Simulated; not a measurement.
# How NMR lines of LiFePO₄ move with temperature

LiFePO₄, orthorhombic, space group Pnma (No. 62). Each Fe ion has spin 2; the little of its spin density that sits at the other nuclei shifts their NMR lines. That density was computed with PBEsol (U = 4 eV on Fe), relaxed atoms and all moments parallel, and scaled down to the polarisation that a field gives above the ordering temperature, as S(S + 1)/(T − θ), with θ set to zero, which leaves the size of the shifts rough.

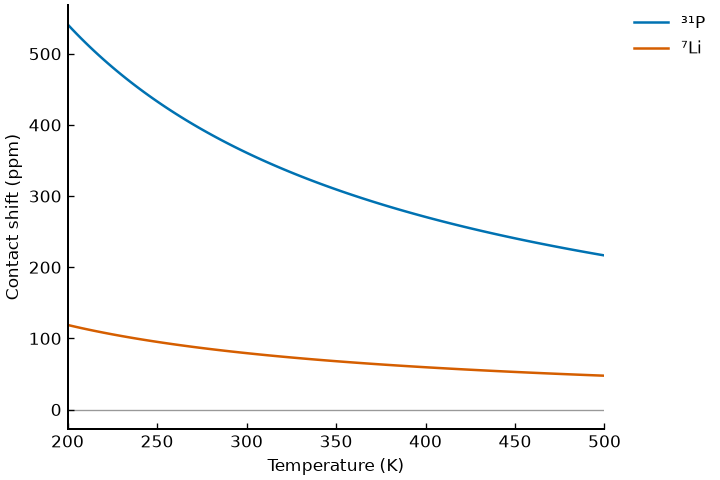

Of the nuclei drawn, P shifts most, from 492 ppm at 220 K to 226 ppm at 480 K. With θ = 0 each shift is proportional to 1/T, which is Curie's law; couplings between the moments change that. O is not drawn. Ordinary chemical shifts hardly change with temperature, so such a plot tells the two apart. Orbital shifts and those from an anisotropic g aren't included. The moment is taken as spin alone, though Fe in this state can carry an orbital part. NMR of LiFePO₄ has been measured on another structure (Pnma).

Run time: 2.7 min on 4 threads of Arm Neoverse V1, shared host (SCF and fields at the nuclei, PBEsol+U, spin-polarised, LiFePO4, 28 atoms, k-mesh 6×3×4, cutoff 420 eV).
